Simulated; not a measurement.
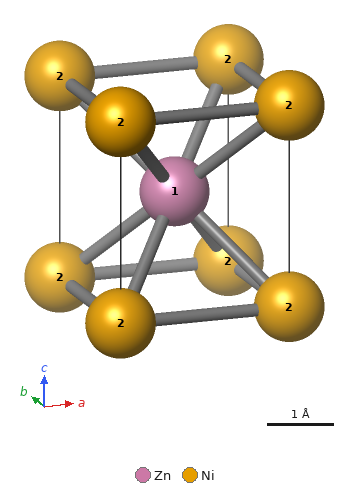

**Figure 1.** The structure (ball-and-stick view of the cell of the calculation, seen slightly off an axis; atoms are numbered from 1 in the order of the input). An atom can appear more than once, as a periodic image.

## Run report: ZnNi, single-point calculation

System: ZnNi (2 atoms in the cell).
Method: DFT PBE, scalar-relativistic, plane waves, PAW, spin-polarised.

The structure derives from an entry of the Crystallography Open Database. It belongs to a series of runs on one base structure; here: bands on a fine mesh, Fermi surface. Figures and captions count atoms from 1; the log counts them from 0 in places.

### Input
```yaml
crystal:
  lattice:
    - [2.7541795128, 0.0, 0.0]
    - [0.0, 2.7541795128, 0.0]
    - [0.0, 0.0, 3.2139983664]
  atoms:
    - { symbol: Zn, position: [0.5, 0.5, 0.5] }
    - { symbol: Ni, position: [0.0, 0.0, 0.0], spin: 0.05 }
basis:
  ecutwfc: 420
  ecutrho_ratio: 4
kpoints:
  mp_grid: { grid: [12, 12, 10] }
hamiltonian:
  xc: pbe
scf:
  occupations: { method: gaussian, width: 0.05 }
  lower_state_search: "off"
output:
  forces: true
  stress: true
  eigenvalues: true
  populations: true
  eigenstates:
    nscf_kmesh: { grid: [22, 22, 18] }
    de_dk: true
    e_range: [-2.5, 2.5]
  write_density: true
  write_potential: true
  elf: true
  volumetric_format: npy
magnetization:
  spin_polarized: true
checkpoint:
  read: start.run
  write: ck
  compress: false
  write_wavefunctions: false
  write_every: 100000
```

Run on 4 threads of Arm Neoverse V2, 24 GiB of memory available, shared host.

Command:
```bash
dft run input.yaml --threads 4 --pin off --max-ram 9216MiB --backend cpu --events-out ev --progress --plain --runs-dir out
```

### The program's output
```
Warning: checkpoint.read: spin seed differs: saved d796c05a4cdc…, current 8aa6a68de2bd…; the loaded state replaces the seed-built initial guess (but the starting_ns of a DFT+U solve that opens without the state's occupation matrices), so the run may converge into the producing seed's basin, or, where the symmetry group that follows from this deck's starting moments and starting_ns does not hold the saved magnetisation, lose that magnetisation at its first build. Where atoms have moved since the state was saved, this difference can also decide whether moments are moved with them. A self-consistent run of this deck without the state starts from its starting moments and, under a DFT+U term, its starting_ns
Engine: dft, aarch64-unknown-linux-gnu
Pseudopotentials: kind: paw
Pseudopotential: Zn, paw, valence charge 12, recommended cutoff 420 eV (normal), Zn.paw
Pseudopotential: Ni, paw, valence charge 18, recommended cutoff 420 eV (normal), Ni.paw
Functional definition: PBE
  parameter kappa = 0.804
  parameter beta = 0.06672455060314922
  exchange = pbe_x(kappa = kappa, mu = beta*pi^2/3)
  correlation = pbe_c(beta = beta)
Crystal: 2 atoms, lattice volume = 24.380 Å³
Basis set: ecut = 420 eV, 495 PW (Γ), exchange–correlation on 40×40×48 points (8 copies of the dense FFT grid, shifted against one another)
Bands: 20, of which v1, the nominal top of the filled ones, is band 15 counted from 1 (14 counted from 0)
Symmetry: 16 space group operations
Space group: P4/mmm (ITA 123), of the structure as read, at distance tolerance 2.9e-5 Å
Magnetic group: BNS 123.339 (UNI 999), of the structure as read, at distance tolerance 2.9e-5 Å
k-points: 168 of 1440
Non-local potential: Zn, projectors of the file, l = 0: 2, l = 1: 2, l = 2: 3, l = 3: 1
Non-local potential: Ni, projectors of the file, l = 0: 3, l = 1: 2, l = 2: 3, l = 3: 1
PAW form: soft (Blöchl's): semilocal exchange-correlation on the pseudo side does not see the compensation charge
PAW one-centre angular grid: Zn, 590 points (default); XC on 64 Gauss nodes
PAW one-centre angular grid: Ni, 590 points (default); XC on 64 Gauss nodes
Initial density: read from a saved state, or passed on in memory by an earlier SCF of this step, an earlier step, the calling program or the single point that the run made first
Stability of the state it starts from, as read at its close in the collinear treatment: not read negative (Ritz values of 1 − χ₀K, real part plus size of imaginary part, from 0.73 to 0.88, by its mixing steps under the symmetry group of the SCF that read it); its run was given moments
Starting moments: Σ|m| = 0.05 μB on 1 of 2 sites; this step starts from the density that it was given
Initial wavefunctions: pseudopotential atomic-orbital guess
Functional: x = pbe(κ = 0.804, μ = 0.2195149727645171), c = pbe(β = 0.06672455060314922)
iter 1 solved again at ethr=9.50e-8 eV; its pass at ethr=3.10e-3 eV (dr2=2.85e-5 eV) is discarded
SCF iter   1: F=—  HF=-9159.249244 eV  |F-HF|=—  |Δ(HF+E_count)|=         —  Δρ=4.13e-7 (↑4.13e-7 ↓2.92e-7)  dr2=7.01e-11  dr2_m=1.56e-12  M=0.000 μB ∫|m|=0.000 μB  β_m=0.30  ethr=9.50e-8  ⟨swp⟩=3.0  Hψ=48332  notcnv=0
eigensolver tolerance schedule: the retry pair's looser diagonalisation over-reported the residual by 406440.28 of it (diagonalisation noise at an unbounded share of the residual, at the tolerance the schedule requests for it); recorded, not acted on — ethr = c·dr2/N_el stays at c = 1.0e-1
preconditioner: auto → none  [metal: Δε(μ)=0.022 eV  Ē_g=12.562 eV  σ=0.050 eV  W_gap=0.24  n_scr=6 (ndim 8)  ℏωp=35.3 eV  f_vac=0.000  D(μ)=0.59/eV (n_scr^D=2)]
SCF iter   2: F=—  HF=-9159.249242 eV  |F-HF|=—  |Δ(HF+E_count)|=   1.48e-6  Δρ=1.26e-6 (↑1.26e-6 ↓1.12e-6)  dr2=1.08e-9  dr2_m=1.26e-12  M=-0.000 μB ∫|m|=0.000 μB  β_m=0.30  ethr=1.00e-12  ⟨swp⟩=3.4  Hψ=16753  notcnv=0
SCF iter   3: F=—  HF=-9159.249242 eV  |F-HF|=—  |Δ(HF+E_count)|=  1.82e-11  Δρ=1.18e-6 (↑1.18e-6 ↓1.04e-6)  dr2=9.50e-10  dr2_m=1.25e-12  M=0.000 μB ∫|m|=0.000 μB  β_m=0.25  ethr=1.00e-12  ⟨swp⟩=1.0  Hψ=6720  notcnv=0
SCF iter   4: F=—  HF=-9159.249242 eV  |F-HF|=—  |Δ(HF+E_count)|=  4.55e-11  Δρ=9.03e-7 (↑8.02e-7 ↓9.03e-7)  dr2=4.73e-10  dr2_m=6.28e-13  M=0.000 μB ∫|m|=0.000 μB  β_m=0.39  ethr=1.00e-12  ⟨swp⟩=2.0  Hψ=8772  notcnv=0
SCF iter   5: F=—  HF=-9159.249242 eV  |F-HF|=—  |Δ(HF+E_count)|=  4.55e-11  Δρ=5.06e-7 (↑4.24e-7 ↓5.06e-7)  dr2=1.54e-10  dr2_m=4.05e-13  M=0.000 μB ∫|m|=0.000 μB  β_m=0.58  ethr=1.00e-12  ⟨swp⟩=1.0  Hψ=6722  notcnv=0
SCF iter   6: F=—  HF=-9159.249242 eV  |F-HF|=—  |Δ(HF+E_count)|=  9.09e-12  Δρ=3.47e-7 (↑2.96e-7 ↓3.47e-7)  dr2=7.47e-11  dr2_m=1.56e-13  M=0.000 μB ∫|m|=0.000 μB  β_m=0.75  ethr=1.00e-12  ⟨swp⟩=1.0  Hψ=6720  notcnv=0
SCF iter   7: F=—  HF=-9159.249242 eV  |F-HF|=—  |Δ(HF+E_count)|=  3.64e-12  Δρ=1.56e-7 (↑1.35e-7 ↓1.56e-7)  dr2=1.65e-11  dr2_m=2.70e-14  M=0.000 μB ∫|m|=0.000 μB  β_m=0.57  ethr=1.00e-12  ⟨swp⟩=1.0  Hψ=6720  notcnv=0
SCF iter   8: F=—  HF=-9159.249242 eV  |F-HF|=—  |Δ(HF+E_count)|=  1.82e-12  Δρ=1.27e-7 (↑1.17e-7 ↓1.27e-7)  dr2=1.09e-11  dr2_m=5.24e-15  M=0.000 μB ∫|m|=0.000 μB  β_m=0.65  ethr=1.00e-12  ⟨swp⟩=1.0  Hψ=6720  notcnv=0
SCF iter   9: F=-9159.249242 eV  HF=-9159.249242 eV  |F-HF|=1.82e-12  |Δ(HF+E_count)|=  3.64e-12  Δρ=6.03e-8 (↑5.93e-8 ↓6.03e-8)  dr2=2.61e-12  dr2_m=1.06e-16  M=0.000 μB ∫|m|=0.000 μB  ethr=1.00e-12  ⟨swp⟩=4.1  Hψ=23248  notcnv=0
WARN: the starting moments were not kept: the SCF closed with an absolute magnetisation of 3.8e-9 μB, where they sum to 0.05 μB in size (1 site). That is at most 0.1 of that sum. Measured as dr2_m measures the in/out step, that magnetisation stands 4.0e-18 eV from none, at or under the dr2_threshold of 1.0e-11 eV: it is no larger than a step whose dr2_m would equal this threshold. The system may hold no moment; this SCF shows only that its start led to no more than that. This SCF took its magnetisation from a saved state (the deck's checkpoint.read, a session's seed or a resume), or from the single point or search that the run made first, and not from the starting moments. Where the run's atoms have moved since that state, how it is taken is a key of its own (checkpoint.density_extrapolation: follow_atoms, where typed, takes the whole of its magnetisation to them with its atoms, but for some exceptions; the density_extrapolation keyword of a session's seed is the same key). To be rid of a resumed run's state, run its deck in a fresh run directory. To be rid of the state of a single point that the run made first, give starting moments in the input or, where a deck that gives them still makes one, type scf.lower_state_search: off. To try another start, run it without that state.
SCF 1 converged in 9 iterations: F = -9159.249242 eV  dr2 = 2.61e-12
  greatest PAW one-centre occupation: 1.001 electrons in one spin orbital (limit 2), on the Ni atom at site 1 (counted from 0), in its partial waves of l = 1
NSCF: frozen V_eff on 780 k-points
SCF converged after 9 iterations
Magnetization: 0.0000 μB (15.0000 up, 15.0000 down)
Absolute magnetization: 0.0000 μB (∫|ρ↑−ρ↓|, with the PAW one-centre terms)
Spin contamination: 0.0000 ħ² per cell (⟨S²⟩ above its minimum at these occupations)
Per-site moments (μB) at R_I (Å): [(-1.9868093294928193e-10, 1.0415276835333893), (1.487581311288651e-9, 1.0415276835333893)]
Free energy (F): -9159.249242 eV
Harris-Foulkes:  -9159.249242 eV  (|F-HF|=1.82e-12)
Internal energy: -9159.248507 eV  (E = F + TS)
E sigma→0 (E₀):  -9159.248875 eV
Entropy (-TS):   -0.000736 eV (-0.368 meV/atom)
Fermi energy:    14.898899 eV
--- Per-component energies (eV) ---
  E_band       = -238.835882
  E_kinetic    = 415.984484
  E_local      = -5160.844623  (includes V_loc(G=0)·N_el)
  E_nonlocal   = 1250.254340
  E_hartree    = 2171.353736
  E_xc         = -222.901232
  E_vxc        = -162.504383  (∫ρ·V_xc dr)
  E_paw        = -3458.484910  (= ΣΔE_a)
  E_vpaw       = -924.433224  (= ΣTr[D̂ρ^β])
  E_aug_tail   = 0.000173  (compensation charges beyond the density's cutoff)
  E_ewald      = -4154.610473
  E_smearing   = -0.000736  (= −TS)
  E_closure    = -0.000000  (closes the sum)
  Σ components = -9159.249242   (vs F -9159.249242, Δ=0.00e0)
--- Forces (eV/Å), atoms counted from 1 ---
  atom   1  Zn     0.00000000    -0.00000000    -0.00000000
  atom   2  Ni    -0.00000000     0.00000000     0.00000000
  max |Σ_I F_I| component: 4.04e-29 eV/Å
--- Stress (GPa, compression-positive) ---
       -1.967243      -0.000000      -0.000000
       -0.000000      -1.967243      -0.000000
       -0.000000      -0.000000      -0.304170
  P = ⅓ Tr σ = -1.4129 GPa (-14.129 kbar)
--- Band table (eV; the first three rows and the last of 336) ---
  k-point 0 ↑: bands = ["-88.0134", "-48.4226", "-48.4092", "-48.4092", "4.8306", "7.2538", "7.3373", "8.0683", "8.0683", "8.2219", "12.5818", "12.7604", "13.9486", "13.9486", "14.1325", "18.6513", "23.9532", "23.9532", "24.5224", "28.8400"]
  k-point 1 ↑: bands = ["-88.0133", "-48.4232", "-48.4092", "-48.4092", "4.9805", "7.2669", "7.3657", "8.0653", "8.0653", "8.2252", "12.5699", "12.7081", "13.8990", "13.8990", "14.1283", "17.6480", "24.1908", "24.1908", "25.8135", "28.8947"]
  k-point 2 ↑: bands = ["-88.0133", "-48.4246", "-48.4091", "-48.4091", "5.4184", "7.3017", "7.4510", "8.0574", "8.0574", "8.2339", "12.4673", "12.5384", "13.7739", "13.7739", "14.1172", "15.9128", "24.8767", "24.8767", "28.4102", "29.0591"]
  k-point 167 ↓: bands = ["-88.0077", "-48.4430", "-48.4430", "-48.4214", "7.3139", "7.5218", "7.5218", "8.3348", "8.5236", "11.6315", "11.8196", "11.8196", "14.1146", "14.5181", "19.7206", "20.1279", "20.1279", "20.2830", "20.2830", "20.6385"]
--- Löwdin populations: 2 sites ---
  site symbol       q [e]    m [muB]
     0     Zn     11.1957    -0.0000
     1     Ni     18.1403     0.0000
  spilling = 0.022134 (of n_electrons = 30.000000)
--- Fermi surface from the table of eigenstates, both spin states counted (twice the sheets' area in a run without spin) ---
  How far the three rows differ hints at the mesh's error and does not bound it.
  reading                E - E_F (eV)   area (Å⁻²)  resistivity times mean free path along x, y, z (Ω·m²), under one mean free path over the surface
  by tetrahedra               -0.0457       30.199  1.3764e-15  1.3764e-15  6.6208e-16
  by the states' slopes  not read: the table lacks a row of a band that the level cuts (widen output.eigenstates.e_range, raise output.eigenstates.top_band)
  on every second point       -0.0099       29.004  1.3953e-15  1.3953e-15  7.0777e-16
```

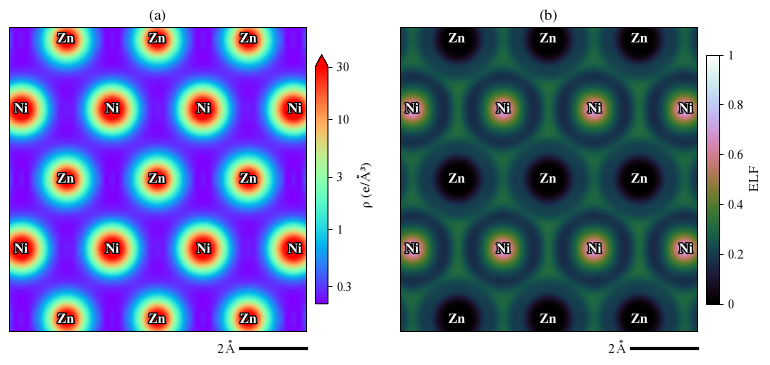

**Figure 2.** (a) valence charge density (pseudo); (b) electron localisation function on the (101) plane of the conventional cell. Zn–Ni (2.52 Å): ρ is about 0.28 e/Å³ halfway; the ELF is about 0.25 at the midpoint (no localised pair between them). Zn–Zn (2.75 Å): ρ at the midpoint is about 0.24 e/Å³, with its minimum of 0.21 e/Å³ about 1.5 Å from Zn; the ELF is about 0.25 at the midpoint; no localised pair between them. Ni–Ni (2.75 Å): ρ at the midpoint is about 0.25 e/Å³; the ELF is about 0.30 at the midpoint (no shared electron pair). Away from the nuclei the density in this plane falls to 0.21 e/Å³ at its lowest. The strong features right at Ni lie inside the PAW spheres (semicore, d or f shells) and say nothing about bonding. In a PAW calculation such maps are meaningful between the atoms, not at the nuclei.

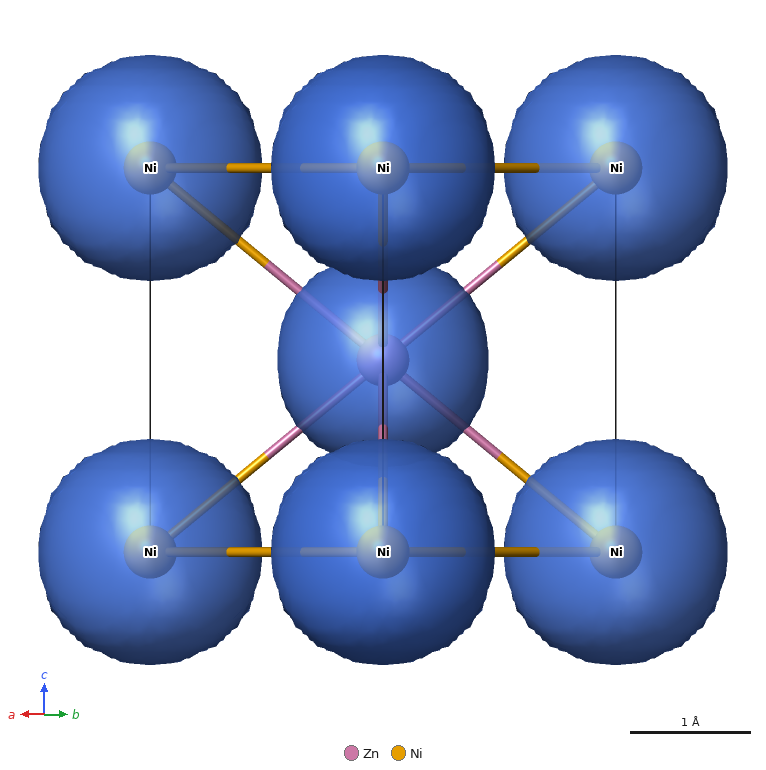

**Figure 3.** Isosurface of the valence charge density (pseudo) at 0.5 e/Å³ (blue), seen along [110]. Sticks mark near contacts. The outline is the cell set on symmetry axes. At this value the density breaks into separate islands; it holds about 85 % of the electrons treated as valence (semicore included). It is pinched off along the Zn–Ni (2.52 Å), Zn–Zn (2.75 Å) and Ni–Ni (2.75 Å) contacts. On the grid the lowest density along these lines, outside the cores, is 0.28 e/Å³ (Zn–Ni, 2.52 Å), 0.21 e/Å³ (Zn–Zn, 2.75 Å) and 0.24 e/Å³ (Ni–Ni, 2.75 Å).

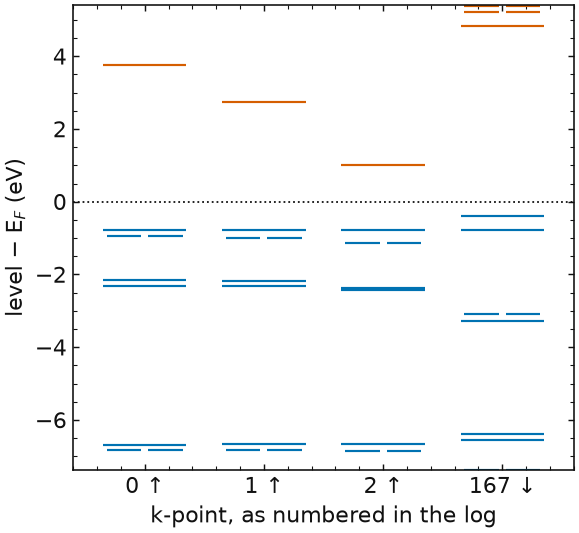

**Figure 4.** Kohn–Sham levels near the Fermi level (dotted) at the few k-points that the log prints; levels within 0.02 eV of each other stand side by side. The system is metallic on the full mesh.

### Summary

- outcome: converged
- space group (tolerance 0.01 Å): P4/mmm (123)
- electrons treated: 30
- free energy: −9159.2492 eV
- Fermi energy: 14.899 eV
- gap on the k-point mesh: none (metallic)
- net moment of the cell: 0.00 μB
- integrated absolute moment: 0.00 μB
- pressure: −1.41 GPa
- largest force (length of the vector): under 0.001 eV/Å
- wall time: 7.8 s (CPU time 29 s)
- peak memory: 0.68 GiB

### Remarks

The program warns: some starting moments were not kept; the state was not tested for a lower one.
